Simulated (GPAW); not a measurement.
System: Zr₂AlSi, space group Amm2 (No. 38).

Structure:
```
CELL_PARAMETERS angstrom
3.84949 0.00000 0.00000
0.00000 1.92723 5.09051
0.00000 -1.92723 5.09051
ATOMIC_POSITIONS crystal
Zr 0.50000 0.85629 0.85629
Zr 0.00000 0.14342 0.14342
Si 0.50000 0.57973 0.57973
Al 0.00000 0.42056 0.42056
```

Calculation (GPAW 26.7.0): PAW DFT in plane waves, on a grid or in atomic orbitals, no spin polarisation; energies at scaled volumes of the given cell, shape and fractions fixed, counted from the fit's minimum, third-order Birch-Murnaghan fit. Level: LDA.

- k mesh: 6×6×6
- occupations: Fermi–Dirac
- smearing width: 0.05 eV
- potentials: GPAW PAW data sets (gpaw data 1.2.1)
- wave cutoff: 600 eV
- program settings: basis pw

Predict the energy and pressure against volume. The volume takes the values 17.75, 18.13, 18.51, 18.88, 19.26, 19.64, 20.02 Å³/atom.

A third-order Birch–Murnaghan fit gives V0 = 17.98 Å³/atom, B0 = 138 GPa and B′ = 4.1. The energy is 1.34 meV/atom at volume 17.75 Å³/atom and 82.56 meV/atom at 20.02 Å³/atom; the lowest computed point is at volume 18.13 Å³/atom (0.49 meV/atom), and no other minimum shows. The pressure falls from 1.76 GPa at volume 17.75 Å³/atom to −11.96 GPa at 20.02 Å³/atom, and changes sign near 17.98 Å³/atom.

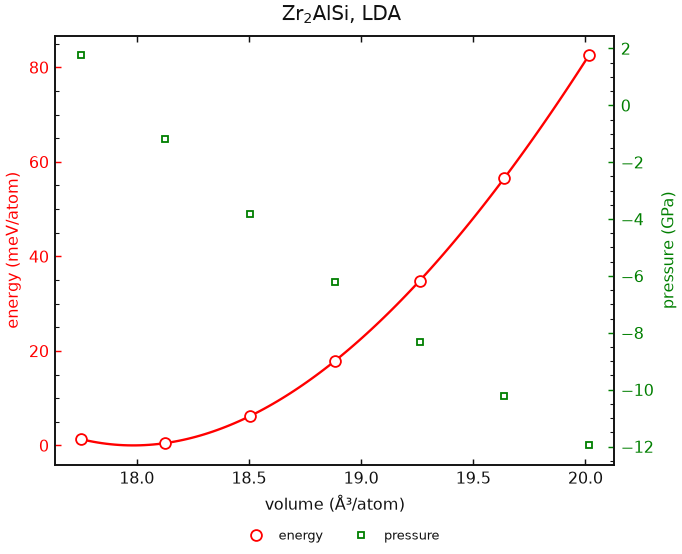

Caveats: shape and atomic fractions are frozen while scaling, which makes layered, chain and framework solids too stiff.

Timing: the LDA equation of state behind this (4 atoms in its input) took 11 min on one thread of Arm Neoverse V2. The host was shared with other jobs.
